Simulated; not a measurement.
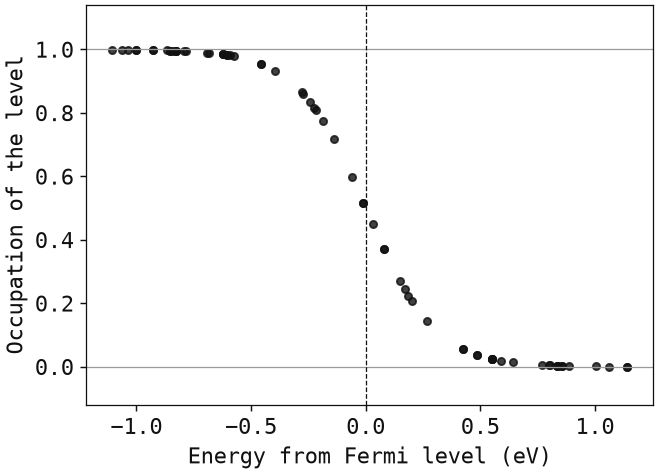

Occupations of the one-electron levels of the k mesh against their energy, from a run on Be₃Ru, space group P6_3/mmc (No. 194), 8 atoms in the cell, with the program.

> Which smearing scheme was used (Fermi-Dirac, Gaussian, Methfessel-Paxton or cold), and about what width?

Fermi-Dirac smearing with a width of 0.15 eV. The occupations stay between 0 and 1 and have long exponential tails; the slope at the Fermi level is 1/(4 × width).

The run behind this (8 atoms in its input) took 4 s of wall time on one thread of Arm Neoverse V1. The host was shared, so the time is rough. The program was a development build.
